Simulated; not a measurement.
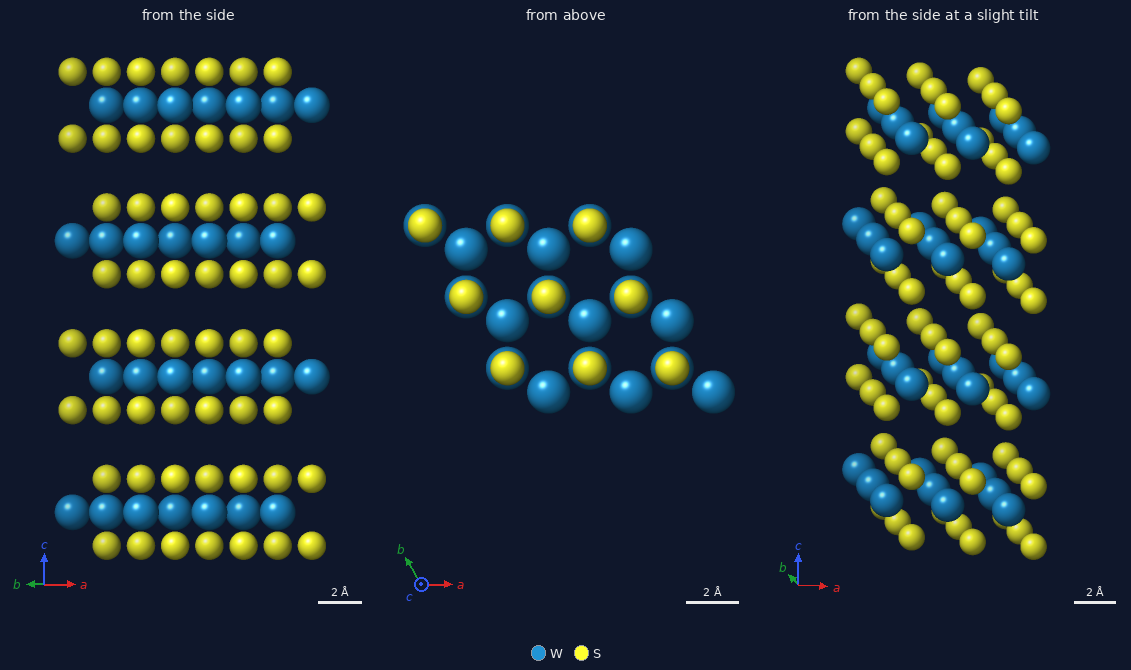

A spheres-only picture of a periodic slab, seen from the side, from above and from the side at a slight tilt. The surface normal points up in side views; the vacuum is left out. 3×3 cells are drawn in the plane, with atoms at the edges repeated.

The cell holds 4 W, 8 S.

Which elements lie outermost on each side?

Answer. The top face ends in S, the bottom face in S. The two faces are alike.

What height do the atoms span?

Answer. About 22 Å from the lowest to the highest atom.

What is the stacking of atomic planes, top to bottom?

Answer. Twelve planes: S / W / S / S / W / S / S / W / S / S / W / S.

The model was built from a structure listed in the Materials Project. The atoms were relaxed in a fixed cell with DFT PBEsol, scalar-relativistic, plane waves, PAW.

Timing: the PBEsol relaxation behind this (12 atoms in its input) took 81 s of wall time on 2 threads of Arm Neoverse V1, with a peak memory of 0.7 GiB. The host was shared, and the program was a development build.
